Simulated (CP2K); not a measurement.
# AsF3 (arsenic trifluoride) at PBE/cc-pVDZ

What is the energy change on altering one bond length of AsF3 (arsenic trifluoride) at PBE/cc-pVDZ? 

The calculation is run with CP2K 2026.2.

4 further runs of the same task are left out: 2 that didn't finish, 2 set aside as unsound or not needed.

**Measured values to compare with.**

NIST CCCBDB quotes, for the gas: dipole moment 2.59 D.

The results are compared with them further down.

## Step 1: Starting point

AsF3: 4 atoms, total charge 0, spin state singlet. SMILES: `F[As](F)F`. The shape is that of a PBE0-D4/def2-TZVP optimisation.

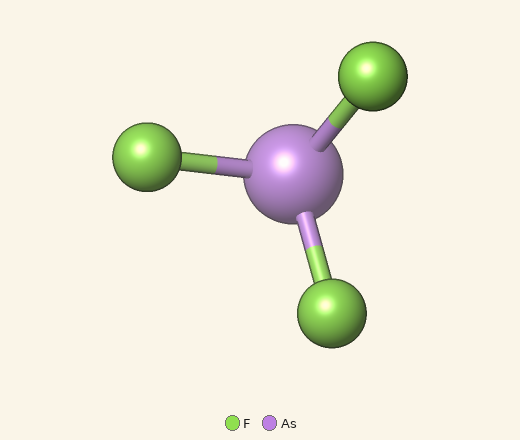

Viewed from a chosen angle; fluorine green, arsenic purple.

## Step 2: A single-point energy at PBE/cc-pVDZ

job.inp reads:

```
&GLOBAL
  PROJECT job
  RUN_TYPE ENERGY
  PRINT_LEVEL MEDIUM
&END GLOBAL

&FORCE_EVAL
  METHOD Quickstep
  &DFT
    BASIS_SET_FILE_NAME ./cc_pvdz.basis
    POTENTIAL_FILE_NAME POTENTIAL
    CHARGE 0
    MULTIPLICITY 1
    &QS
      METHOD GAPW
      EPS_DEFAULT 1.0E-10
    &END QS
    &MGRID
      CUTOFF 280
      REL_CUTOFF 50
      NGRIDS 4
    &END MGRID
    &POISSON
      PERIODIC NONE
      POISSON_SOLVER MULTIPOLE
    &END POISSON
    &SCF
      SCF_GUESS ATOMIC
      EPS_SCF 1.0E-07
      MAX_SCF 100
      ADDED_MOS 5
      &DIAGONALIZATION
        ALGORITHM STANDARD
      &END DIAGONALIZATION
      &MIXING
        METHOD DIRECT_P_MIXING
        ALPHA 0.4
      &END MIXING
    &END SCF
    &XC
      &XC_FUNCTIONAL
        &GGA_X_PBE
        &END GGA_X_PBE
        &GGA_C_PBE
        &END GGA_C_PBE
      &END XC_FUNCTIONAL
    &END XC
    &PRINT
      &MOMENTS
        PERIODIC F
        REFERENCE COM
        MAX_MOMENT 1
      &END MOMENTS
      &MO ON
        ENERGIES T
        OCCUPATION_NUMBERS T
        NDIGITS 6
        &EACH
          QS_SCF 0
        &END EACH
        ADD_LAST NUMERIC
      &END MO
      &LOWDIN ON
      &END LOWDIN
      &HIRSHFELD OFF
      &END HIRSHFELD
    &END PRINT
  &END DFT
  &SUBSYS
    &CELL
      ABC [angstrom] 8.7 8.8 9.5
      PERIODIC NONE
    &END CELL
    &COORD
      SCALED T
      F    0.40610575   0.54145057   0.63089105
      As   0.40425747   0.44453807   0.47423000
      F    0.59574253   0.39809602   0.47558684
      F    0.42331379   0.60190398   0.36910895
    &END COORD
    &KIND F
      BASIS_SET cc-pVDZ
      POTENTIAL ALL
      LEBEDEV_GRID 194
      RADIAL_GRID 100
    &END KIND
    &KIND As
      BASIS_SET cc-pVDZ
      POTENTIAL ALL
      LEBEDEV_GRID 194
      RADIAL_GRID 100
    &END KIND
  &END SUBSYS
&END FORCE_EVAL
```

Run with:

```
$ OMP_NUM_THREADS=1 cp2k.psmp -i job.inp -o job.out
```

What it wrote:

```text
CP2K| version string:                                       CP2K version 2026.2
[...]
 GLOBAL| Method name                                                        CP2K
[...]
 GLOBAL| Run type                                                         ENERGY
[...]
 DFT| Spin restricted Kohn-Sham (RKS) calculation                            RKS
 DFT| Multiplicity                                                             1
[...]
 DFT| Charge                                                                   0
[...]
 FUNCTIONAL| GGA_X_PBE:
[...]
 FUNCTIONAL| GGA_C_PBE:
[...]
 QS| Method:                                                                GAPW
[...]
 QS| Density cutoff [a.u.]:                                                140.0
[...]
 QS| Relative density cutoff [a.u.]:                                        25.0
[...]
                             - Atoms:                                          4
[...]
                             - Spherical basis functions:                     69
[...]
 Number of electrons:                                                         60
[...]
     1 P_Mix/Diag. 0.40E+00    1.6     0.79181187     -2535.1318653179 -2.54E+03
[...]
    16 DIIS/Diag.  0.59E-07    1.6     0.00000004     -2534.8404454536 -2.73E-12
  *** SCF run converged in    16 steps ***
[...]
  Overlap energy of the core charge distribution:               0.00000249705406
  Self energy of the core charge distribution:               -904.46176182699696
  Core Hamiltonian energy:                                  -1826.73432462526353
  Hartree energy:                                             106.55726850095054
  Exchange-correlation energy:                                -26.68729711939381
[...]
                     Mulliken Population Analysis
 #  Atom  Element  Kind  Atomic population                           Net charge
       1     F        1          9.301811                             -0.301811
       2     As       2         32.094942                              0.905058
       3     F        1          9.301624                             -0.301624
       4     F        1          9.301622                             -0.301622
 # Total charge                             60.000000                  0.000000
[...]
  Dipole moment [Debye]
    X= -0.1512454E+01 Y= -0.1504239E+01 Z= -0.4164473E+00  Total=      2.1734031
 ENERGY| Total FORCE_EVAL ( QS ) energy [hartree]          -2534.840445453571647
[...]
```

It took 27 s on 1 thread of Arm Neoverse N1, shared host; peak memory 0.43 GiB.

## Step 3: The distorted shape, same level

gas.inp reads:

```
&FORCE_EVAL
  METHOD QUICKSTEP
  &DFT
    BASIS_SET_FILE_NAME ./cc_pvdz.basis
    POTENTIAL_FILE_NAME POTENTIAL
    ! Quickstep
    &QS
      METHOD GAPW
      EPS_DEFAULT 1.0E-10
    &END QS
    &MGRID
      CUTOFF 280
      REL_CUTOFF 50
      NGRIDS 4
    &END MGRID
    &POISSON
      PERIODIC NONE
      POISSON_SOLVER MULTIPOLE
    &END POISSON
    &SCF
      SCF_GUESS ATOMIC
      EPS_SCF 1.0E-06
      MAX_SCF 40
      &OT
        MINIMIZER DIIS
        PRECONDITIONER FULL_ALL
      &END OT
      &OUTER_SCF
        EPS_SCF 1.0E-06
        MAX_SCF 10
      &END OUTER_SCF
    &END SCF
    ! exchange and correlation
    &XC
      &XC_FUNCTIONAL
        &GGA_X_PBE
        &END GGA_X_PBE
        &GGA_C_PBE
        &END GGA_C_PBE
      &END XC_FUNCTIONAL
    &END XC
    ! extra output
    &PRINT
      &MOMENTS
        PERIODIC F
        REFERENCE COM
        MAX_MOMENT 1
      &END MOMENTS
      &MO_CUBES
        NLUMO 1
        NHOMO -1
        WRITE_CUBE F
      &END MO_CUBES
      &LOWDIN ON
      &END LOWDIN
      &HIRSHFELD OFF
      &END HIRSHFELD
      &MO_MOLDEN ON
        NDIGITS 8
        NLUMO 1
      &END MO_MOLDEN
    &END PRINT
  &END DFT
  ! structure
  &SUBSYS
    ! vacuum box
    &CELL
      ABC 8.7 8.8 9.7
      PERIODIC NONE
    &END CELL
    &COORD
      F     -0.443458     0.523517     1.585896
      As    -0.461950    -0.457240    -0.125630
      F      1.203970    -0.865930    -0.112740
      F     -0.296160     0.927580    -1.124280
    &END COORD
    &TOPOLOGY
      &CENTER_COORDINATES
      &END CENTER_COORDINATES
    &END TOPOLOGY
    &KIND F
      BASIS_SET cc-pVDZ
      POTENTIAL ALL
      LEBEDEV_GRID 194
      RADIAL_GRID 100
    &END KIND
    &KIND As
      BASIS_SET cc-pVDZ
      POTENTIAL ALL
      LEBEDEV_GRID 194
      RADIAL_GRID 100
    &END KIND
  &END SUBSYS
&END FORCE_EVAL

&GLOBAL
  PROJECT_NAME gas
  RUN_TYPE ENERGY
  PRINT_LEVEL MEDIUM
&END GLOBAL
```

Run with:

```
$ OMP_NUM_THREADS=1 cp2k.psmp gas.inp > gas.out
```

What it wrote:

```text
CP2K| version string:                                       CP2K version 2026.2
[...]
 GLOBAL| Method name                                                        CP2K
[...]
 GLOBAL| Run type                                                         ENERGY
[...]
 DFT| Spin restricted Kohn-Sham (RKS) calculation                            RKS
 DFT| Multiplicity                                                             1
[...]
 DFT| Charge                                                                   0
[...]
 FUNCTIONAL| GGA_X_PBE:
[...]
 FUNCTIONAL| GGA_C_PBE:
[...]
 QS| Method:                                                                GAPW
[...]
 QS| Density cutoff [a.u.]:                                                140.0
[...]
 QS| Relative density cutoff [a.u.]:                                        25.0
[...]
                             - Atoms:                                          4
[...]
                             - Spherical basis functions:                     69
[...]
 Number of electrons:                                                         60
[...]
     1 OT DIIS     0.15E+00    1.6     0.48718802     -2474.6940258967 -2.47E+03
[...]
     9 OT DIIS     0.15E+00    1.6     0.00000041     -2534.8273159694 -1.10E-09
  *** SCF run converged in     9 steps ***
[...]
  Overlap energy of the core charge distribution:               0.00000166796832
  Self energy of the core charge distribution:               -904.46176182699696
  Core Hamiltonian energy:                                  -1826.92255943437021
  Hartree energy:                                             106.79761158552424
  Exchange-correlation energy:                                -26.64996880147877
[...]
                     Mulliken Population Analysis
 #  Atom  Element  Kind  Atomic population                           Net charge
       1     F        1          9.366250                             -0.366250
       2     As       2         32.062125                              0.937875
       3     F        1          9.285817                             -0.285817
       4     F        1          9.285809                             -0.285809
 # Total charge                             60.000000                  0.000000
[...]
  Dipole moment [Debye]
    X= -0.1447307E+01 Y= -0.2038163E+01 Z= -0.1453696E+01  Total=      2.8917187
[...]
 HOMO - LUMO gap [eV] :    5.445553
 ENERGY| Total FORCE_EVAL ( QS ) energy [hartree]          -2534.827315969449046
[...]
```

It took 83 s on 1 thread of Arm Neoverse N1, shared host; peak memory 0.45 GiB.

## Step 4: Summary of results

At PBE/cc-pVDZ:

```
                                                          quantity           value
                                         first shape: total energy  -2534.84045 Eh
                                        first shape: dipole moment          2.17 D
                                          first shape: HOMO energy        -7.97 eV
                                          first shape: LUMO energy        -1.36 eV
                                        first shape: HOMO–LUMO gap         6.61 eV
                                     distorted shape: total energy  -2534.82732 Eh
                                    distorted shape: dipole moment          2.89 D
                                      distorted shape: HOMO energy        -7.93 eV
                                      distorted shape: LUMO energy        -2.49 eV
                                    distorted shape: HOMO–LUMO gap         5.45 eV
energy change with the F1–As2 bond stretched from 1.715 to 1.973 Å        0.357 eV
```

What this shows: With the F1–As2 bond stretched from 1.715 to 1.973 Å the energy rises by 0.36 eV (34.5 kJ/mol). The first shape isn't relaxed at this level, so the change isn't measured from a minimum. Experiment gives 2.59 D for the dipole moment (NIST CCCBDB), so the computed value is 0.42 D (16 %) too low.
